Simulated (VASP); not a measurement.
## Shielding tensors and field gradients of Si3N4 (Nierite)

What are the shielding tensors of Si3N4 (Nierite)? The cell has space group P31c. The start is a cell from a database of measured crystal structures.

Program: VASP 6.6.1. Level of theory: LDA; plane waves and PAW (Si, N), in the first sound run; inputs show where later runs differ. Results are calculated unless marked as measured.

## (1) Starting point

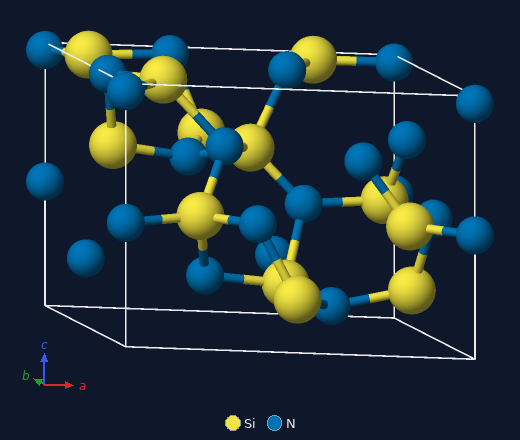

The starting structure, seen slightly off an axis (silicon yellow, nitrogen blue). Bonds to atoms that aren't drawn are left out. Some periodic images of atoms are drawn too.

## (2) Ground state

A ground-state run shows first whether the cell has a gap, which the response steps need; its size sets how fine their mesh has to be.

Input file INCAR:

```
SYSTEM = Si3N4
PREC = Accurate
ENCUT = 520
EDIFF = 1E-07
NELM = 100
ISMEAR = 0
SIGMA = 0.01
LREAL = Auto
ALGO = Fast
GGA = CA
LORBIT = 11
LWAVE = .FALSE.
LCHARG = .FALSE.
NCORE = 8
```

Input file POSCAR:

```
Si3N4
1.0
    7.7650000000      0.0000000000      0.0000000000
   -3.8825000000      6.7246872604      0.0000000000
    0.0000000000      0.0000000000      5.6275000000
Si N
12 16
Direct
    0.8342000000      0.0862000000      0.4832000000
    0.9138000000      0.7480000000      0.4832000000
    0.2520000000      0.1658000000      0.4832000000
    0.0862000000      0.8342000000      0.9832000000
    0.7480000000      0.9138000000      0.9832000000
    0.1658000000      0.2520000000      0.9832000000
    0.4894000000      0.5709000000      0.6904000000
    0.4291000000      0.9185000000      0.6904000000
    0.0815000000      0.5106000000      0.6904000000
    0.5709000000      0.4894000000      0.1904000000
    0.9185000000      0.4291000000      0.1904000000
    0.5106000000      0.0815000000      0.1904000000
    0.6908000000      0.0454000000      0.7300000000
    0.9546000000      0.6454000000      0.7300000000
    0.3546000000      0.3092000000      0.7300000000
    0.0454000000      0.6908000000      0.2300000000
    0.6454000000      0.9546000000      0.2300000000
    0.3092000000      0.3546000000      0.2300000000
    0.6512000000      0.6129000000      0.4780000000
    0.3871000000      0.0383000000      0.4780000000
    0.9617000000      0.3488000000      0.4780000000
    0.6129000000      0.6512000000      0.9780000000
    0.0383000000      0.3871000000      0.9780000000
    0.3488000000      0.9617000000      0.9780000000
    0.6666666667      0.3333333333      0.1340000000
    0.3333333333      0.6666666667      0.6340000000
    0.0000000000      0.0000000000      0.4710000000
    0.0000000000      0.0000000000      0.9710000000
```

Input file KPOINTS:

```
Automatic mesh
0
Gamma
3 3 4
0 0 0
```

PAW data sets: Si and N (PBE family, release 64).

Started as:

```console
$ mpirun -np 8 vasp_std
```

Output:

```text
[banner, memory and clock lines left out]
running    8 mpi-ranks, on    1 nodes
 distrk:  each k-point on    8 cores,    1 groups
 distr:  one band on    8 cores,    1 groups

 POSCAR found type information on POSCAR SiN
 POSCAR found :  2 types and      28 ions
|                                                                             |
|           W    W    AA    RRRRR   N    N  II  N    N   GGGG   !!!           |
|           W    W   A  A   R    R  NN   N  II  NN   N  G    G  !!!           |
|           W    W  A    A  R    R  N N  N  II  N N  N  G       !!!           |
|           W WW W  AAAAAA  RRRRR   N  N N  II  N  N N  G  GGG   !            |
|           WW  WW  A    A  R   R   N   NN  II  N   NN  G    G                |
|           W    W  A    A  R    R  N    N  II  N    N   GGGG   !!!           |
|                                                                             |
|     For optimal performance we recommend to set                             |
|       NCORE = 2 up to number-of-cores-per-socket                            |
|     NCORE specifies how many cores store one orbital (NPAR=cpu/NCORE).      |
|     This setting can greatly improve the performance of VASP for DFT.       |
|     The default, NCORE=1 might be grossly inefficient on modern             |
|     multi-core architectures or massively parallel machines. Do your        |
|     Unfortunately you need to use the default for GW and RPA                |
|     calculations (for HF NCORE is supported but not extensively tested      |
|     yet).                                                                   |
|                                                                             |

|                                                                             |
|               ----> ADVICE to this user running VASP <----                  |
|                                                                             |
|     You enforced a specific xc type in the INCAR file but a different       |
|     [... a line on the potential file left out ...]
|     I HOPE YOU KNOW WHAT YOU ARE DOING!                                     |
|                                                                             |

 LDA part: xc-table for (Slater(with rela. corr.)+CA(PZ))
 , standard interpolation
 POSCAR, INCAR and KPOINTS ok, starting setup
 FFT: planning ... GRIDC
 FFT: planning ... GRID_SOFT
 FFT: planning ... GRID
 WAVECAR not read
 entering main loop
       N       E                     dE             d eps       ncg     rms          rms(c)
DAV:   1     0.588157045300E+03    0.58816E+03   -0.63537E+04  1580   0.150E+03
DAV:   2    -0.225306495385E+03   -0.81346E+03   -0.78792E+03  1986   0.304E+02
DAV:   3    -0.277327717214E+03   -0.52021E+02   -0.51663E+02  1880   0.832E+01
DAV:   4    -0.278539101813E+03   -0.12114E+01   -0.12076E+01  2000   0.128E+01
DAV:   5    -0.278563295529E+03   -0.24194E-01   -0.24161E-01  1856   0.185E+00    0.379E+01
RMM:   6    -0.245394613544E+03    0.33169E+02   -0.11639E+02  1638   0.315E+01    0.169E+01
RMM:   7    -0.246590392679E+03   -0.11958E+01   -0.31427E+01  1830   0.184E+01    0.841E+00
RMM:   8    -0.246107372450E+03    0.48302E+00   -0.23776E+00  1783   0.629E+00    0.287E+00
RMM:   9    -0.246124270883E+03   -0.16898E-01   -0.57102E-01  1882   0.277E+00    0.118E+00
RMM:  10    -0.246100465860E+03    0.23805E-01   -0.37186E-01  1965   0.192E+00    0.407E-01
RMM:  11    -0.246105745748E+03   -0.52799E-02   -0.64352E-02  2057   0.748E-01    0.438E-01
RMM:  12    -0.246106300974E+03   -0.55523E-03   -0.50426E-02  1868   0.666E-01    0.288E-01
RMM:  13    -0.246103260290E+03    0.30407E-02   -0.75844E-03  1876   0.405E-01    0.989E-02
RMM:  14    -0.246103239263E+03    0.21027E-04   -0.26636E-03  1883   0.148E-01    0.282E-02
RMM:  15    -0.246103291984E+03   -0.52721E-04   -0.53318E-04  2036   0.735E-02    0.327E-02
RMM:  16    -0.246103275137E+03    0.16846E-04   -0.67242E-05  1886   0.321E-02    0.123E-02
RMM:  17    -0.246103274659E+03    0.47799E-06   -0.17341E-05  1924   0.147E-02    0.578E-03
RMM:  18    -0.246103275981E+03   -0.13221E-05   -0.50447E-06  2050   0.703E-03    0.895E-03
RMM:  19    -0.246103274720E+03    0.12619E-05   -0.27862E-06  1879   0.542E-03    0.304E-03
RMM:  20    -0.246103274628E+03    0.91972E-07   -0.14358E-06  1869   0.353E-03    0.260E-03
RMM:  21    -0.246103274646E+03   -0.18024E-07   -0.16140E-07  1257   0.149E-03
   1 F= -.24610327E+03 E0= -.24610327E+03  d E =-.342866E-27
```

Wall time 63 s (8 MPI ranks of Intel Xeon Platinum 8259CL at 2.50GHz (Skylake/Cascade Lake), shared host); peak memory 1.1 GiB; 8.2 min of CPU time.

Lines that name or quote the potential files are left out of all logs, and their timing lines are given in words.

From OUTCAR (step 2):

```text
ion  position               nearest neighbor table
   1  0.834  0.086  0.483-  13 1.71  27 1.72  21 1.77  17 1.93  11 2.91   8 2.98   3 2.98   2 2.98
                            12 2.99   5 3.04   5 3.04   9 3.09
   2  0.914  0.748  0.483-  14 1.71  27 1.72  19 1.77  16 1.93  10 2.91   9 2.98   1 2.98   3 2.98
                            11 2.99   4 3.04   4 3.04   7 3.09
   3  0.252  0.166  0.483-  15 1.71  27 1.72  20 1.77  18 1.93  12 2.91   7 2.98   1 2.98   2 2.98
                            10 2.99   6 3.04   6 3.04   8 3.09
   4  0.086  0.834  0.983-  16 1.71  28 1.72  24 1.77  14 1.93   8 2.91  11 2.98   5 2.98   6 2.98
                             9 2.99   2 3.04   2 3.04  12 3.09
   5  0.748  0.914  0.983-  17 1.71  28 1.72  22 1.77  13 1.93   7 2.91  12 2.98   4 2.98   6 2.98
                             8 2.99   1 3.04   1 3.04  10 3.09
   6  0.166  0.252  0.983-  18 1.71  28 1.72  23 1.77  15 1.93   9 2.91  10 2.98   5 2.98   4 2.98
                             7 2.99   3 3.04   3 3.04  11 3.09
   7  0.489  0.571  0.690-  19 1.64  26 1.74  15 1.77  22 1.82   5 2.91   9 2.96   8 2.96   3 2.98
                             6 2.99  10 3.02  10 3.02   2 3.09
   8  0.429  0.919  0.690-  20 1.64  26 1.74  13 1.77  24 1.82   4 2.91   7 2.96   9 2.96   1 2.98
                             5 2.99  12 3.02  12 3.02   3 3.09
   9  0.081  0.511  0.690-  21 1.64  26 1.74  14 1.77  23 1.82   6 2.91   7 2.96   8 2.96   2 2.98
                             4 2.99  11 3.02  11 3.02   1 3.09
  10  0.571  0.489  0.190-  22 1.64  25 1.74  18 1.77  19 1.82   2 2.91  11 2.96  12 2.96   6 2.98
                             3 2.99   7 3.02   7 3.02   5 3.09
  11  0.919  0.429  0.190-  23 1.64  25 1.74  16 1.77  21 1.82   1 2.91  10 2.96  12 2.96   4 2.98
                             2 2.99   9 3.02   9 3.02   6 3.09
  12  0.511  0.081  0.190-  24 1.64  25 1.74  17 1.77  20 1.82   3 2.91  11 2.96  10 2.96   5 2.98
                             1 2.99   8 3.02   8 3.02   4 3.09
  13  0.691  0.045  0.730-   1 1.71   8 1.77   5 1.93
  14  0.955  0.645  0.730-   2 1.71   9 1.77   4 1.93
  15  0.355  0.309  0.730-   3 1.71   7 1.77   6 1.93
  16  0.045  0.691  0.230-   4 1.71  11 1.77   2 1.93
  17  0.645  0.955  0.230-   5 1.71  12 1.77   1 1.93
  18  0.309  0.355  0.230-   6 1.71  10 1.77   3 1.93
  19  0.651  0.613  0.478-   7 1.64   2 1.77  10 1.82
  20  0.387  0.038  0.478-   8 1.64   3 1.77  12 1.82
  21  0.962  0.349  0.478-   9 1.64   1 1.77  11 1.82
  22  0.613  0.651  0.978-  10 1.64   5 1.77   7 1.82
  23  0.038  0.387  0.978-  11 1.64   6 1.77   9 1.82
  24  0.349  0.962  0.978-  12 1.64   4 1.77   8 1.82
  25  0.667  0.333  0.134-  11 1.74  12 1.74  10 1.74
  26  0.333  0.667  0.634-   8 1.74   9 1.74   7 1.74
  27  0.000  0.000  0.471-   1 1.72   3 1.72   2 1.72
  28  0.000  0.000  0.971-   5 1.72   4 1.72   6 1.72

  LATTYP: Found a hexagonal cell.
 ALAT       =     7.7650000000
 C/A-ratio  =     0.7247263361

 Subroutine GETGRP returns: Found  6 space group operations
 (whereof  3 operations were pure point group operations)

The static configuration has the point symmetry C_3 .
 The point group associated with its full space group is C_3v.

 Found     10 irreducible k-points:

   k-points           NKPTS =     10   k-points in BZ     NKDIM =     10   number of bands    NBANDS=     79

   dimension x,y,z NGX =    60 NGY =   60 NGZ =   42
   dimension x,y,z NGXF=   120 NGYF=  120 NGZF=   84

   ENCUT  =  520.0 eV  38.22 Ry    6.18 a.u.  14.44 14.44 10.46*2*pi/ulx,y,z

   NELECT =     128.0000    total number of electrons

 k-points in reciprocal lattice and weights: Automatic mesh
   0.00000000  0.00000000  0.00000000       0.028
   0.33333333  0.00000000  0.00000000       0.167
   0.33333333  0.33333333  0.00000000       0.056
   0.00000000  0.00000000  0.25000000       0.056
   0.33333333  0.00000000  0.25000000       0.333
   0.33333333  0.33333333  0.25000000       0.056
  -0.33333333 -0.33333333  0.25000000       0.056
   0.00000000  0.00000000  0.50000000       0.028
   0.33333333  0.00000000  0.50000000       0.167
   0.33333333  0.33333333  0.50000000       0.056

 average (electrostatic) potential at core
       1 -82.3129       2 -82.3129       3 -82.3129       4 -82.3129       5 -82.3129
       6 -82.3129       7 -81.9679       8 -81.9679       9 -81.9679      10 -81.9679
      11 -81.9679      12 -81.9679      13 -60.8552      14 -60.8552      15 -60.8552
      16 -60.8552      17 -60.8552      18 -60.8552      19 -60.8223      20 -60.8223
      21 -60.8223      22 -60.8223      23 -60.8223      24 -60.8223      25 -60.9219
      26 -60.9219      27 -61.5219      28 -61.5219

 E-fermi :   6.1149

 k-point     1 :       0.0000    0.0000    0.0000
  band No.  band energies     occupation
    ...
     60       5.6043      2.00000
     61       5.6203      2.00000
     62       5.6203      2.00000
     63       5.9411      2.00000
     64       6.0411      2.00000
     65      10.0534      0.00000
     66      10.0534      0.00000
     67      10.5046      0.00000
     68      10.8825      0.00000
     69      10.8825      0.00000
    ...

 k-point     2 :       0.3333    0.0000    0.0000
  band No.  band energies     occupation
    ...
     60       5.5317      2.00000
     61       5.5867      2.00000
     62       5.6762      2.00000
     63       5.7668      2.00000
     64       5.8399      2.00000
     65      10.2181      0.00000
     66      10.4070      0.00000
     67      10.9235      0.00000
     68      11.0387      0.00000
     69      11.1366      0.00000
    ...

 k-point     3 :       0.3333    0.3333    0.0000
  band No.  band energies     occupation
    ...
     60       5.4480      2.00000
     61       5.4480      2.00000
     62       5.6418      2.00000
     63       5.6418      2.00000
     64       5.7698      2.00000
     65      10.4850      0.00000
     66      10.4850      0.00000
     67      10.9804      0.00000
     68      11.3258      0.00000
     69      11.3258      0.00000
    ...

  Total      -11.2775470    -11.2775470     -6.1181351      0.0000000      0.0000000     -0.0000000
  in kB      -61.4888222    -61.4888222    -33.3580448      0.0000000      0.0000000     -0.0000000
  external PRESSURE =     -52.1118964 kB  Pullay stress =       0.0000000 kB

  energy-cutoff  :      520.00
  volume of cell :      293.85
      direct lattice vectors                 reciprocal lattice vectors
     7.765000000  0.000000000  0.000000000     0.128783001  0.074352900  0.000000000
    -3.882500000  6.724687260  0.000000000     0.000000000  0.148705800  0.000000000
     0.000000000  0.000000000  5.627500000     0.000000000  0.000000000  0.177698801

 POSITION                                       TOTAL-FORCE (eV/Angst)
 -----------------------------------------------------------------------------------
      6.14289      0.57967      2.71921        -1.732376      0.107923     -0.988158
      4.19155      5.03007      2.71921         0.772724     -1.554243     -0.988158
      1.31306      1.11495      2.71921         0.959652      1.446320     -0.988158
     -2.56944      5.60973      5.53296         0.959652     -1.446320     -0.988158
      2.26039      6.14502      5.53296        -1.732376     -0.107923     -0.988158
      0.30905      1.69462      5.53296         0.772724      1.554243     -0.988158
      1.58367      3.83912      3.88523        -0.015496     -1.349867      2.129409
     -0.23411      6.17663      3.88523         1.176767      0.661514      2.129409
     -1.34956      3.43363      3.88523        -1.161271      0.688354      2.129409
      2.53294      3.29106      1.07148        -1.161271     -0.688354      2.129409
      5.46617      2.88556      1.07148        -0.015496      1.349867      2.129409
      3.64839      0.54806      1.07148         1.176767     -0.661514      2.129409
      5.18780      0.30530      4.10807         1.239056     -3.751648      2.021354
      4.90670      4.34011      4.10807         2.629494      2.948878      2.021354
      1.55300      2.07927      4.10807        -3.868551      0.802770      2.021354
     -2.32950      4.64541      1.29432        -3.868551     -0.802770      2.021354
      1.30530      6.41939      1.29432         1.239056      3.751648      2.021354
      1.02420      2.38457      1.29432         2.629494     -2.948878      2.021354
      2.67698      4.12156      2.68995         2.339318      0.728519     -3.634655
      2.85713      0.25756      2.68995        -1.800575      1.661649     -3.634655
      6.11338      2.34557      2.68995        -0.538743     -2.390168     -3.634655
      2.23088      4.37912      5.50370        -0.538743      2.390168     -3.634655
     -1.20552      2.60313      5.50370         2.339318     -0.728519     -3.634655
     -1.02537      6.46713      5.50370        -1.800575     -1.661649     -3.634655
      3.88250      2.24156      0.75409        -0.000000      0.000000      1.051383
     -0.00000      4.48312      3.56784        -0.000000      0.000000      1.051383
      0.00000      0.00000      2.65055        -0.000000      0.000000      0.364765
      0.00000      0.00000      5.46430        -0.000000      0.000000      0.364765
 -----------------------------------------------------------------------------------
    total drift:                               -0.000002     -0.000004      0.011117

  FREE ENERGIE OF THE ION-ELECTRON SYSTEM (eV)
  ---------------------------------------------------
  free  energy   TOTEN  =      -246.1032746456 eV

  energy  without entropy=     -246.1032746456  energy(sigma->0) =     -246.10327465

 total charge
# of ion       s       p       d       tot
------------------------------------------
    1        0.676   0.941   0.000   1.617
    2        0.676   0.941   0.000   1.617
    3        0.676   0.941   0.000   1.617
    4        0.676   0.941   0.000   1.617
    5        0.676   0.941   0.000   1.617
    6        0.676   0.941   0.000   1.617
    7        0.678   0.973   0.000   1.651
    8        0.678   0.973   0.000   1.651
    9        0.678   0.973   0.000   1.651
   10        0.678   0.973   0.000   1.651
   11        0.678   0.973   0.000   1.651
   12        0.678   0.973   0.000   1.651
   13        1.229   2.601   0.000   3.829
   14        1.229   2.601   0.000   3.829
   15        1.229   2.601   0.000   3.829
   16        1.229   2.601   0.000   3.829
   17        1.229   2.601   0.000   3.829
   18        1.229   2.601   0.000   3.829
   19        1.208   2.712   0.000   3.921
   20        1.208   2.712   0.000   3.921
   21        1.208   2.712   0.000   3.921
   22        1.208   2.712   0.000   3.921
   23        1.208   2.712   0.000   3.921
   24        1.208   2.712   0.000   3.921
   25        1.215   2.692   0.000   3.907
   26        1.215   2.692   0.000   3.907
   27        1.212   2.730   0.000   3.942
   28        1.212   2.730   0.000   3.942
--------------------------------------------------
tot         27.602  54.205   0.000  81.807

[... 3 further parts left out ...]
```

The gap is read on the k-mesh alone, so it is an upper bound where the band edges lie off the mesh. The PAW data sets were made with PBE, though LDA sets exist; this is a small mismatch.

This step gave:

```yaml
free_energy_toten: -246.1033 eV
fermi_energy: 6.115 eV
pressure: -5.211 GPa
gap_on_the_k_mesh: 4.012 eV
least_direct_gap_on_the_k_mesh: 4.012 eV
```

The cell has a gap of 4.01 eV on this mesh and a pressure of -5.2 GPa, which holds the misfit of the given cell and coordinates with this functional, and any error of cutoff, mesh and data sets. Forces of up to 4.4 eV/Å remain in these settings, which points to faulty coordinates in the entry.

(Continued in part 2 of 3.)

[Lines on the potential files, build, host, timing and source positions are cut from VASP's logs without a mark.]

[Logs are printed without paths, hosts, clocks, repeated set-up lines and the standing remarks that a program may print on its own settings, such as how far it seeks lower states.]

[Hosts, paths, dates, database ids (printed as entryN), source tags and the programs' standing remarks are cut or masked in the printed files.]
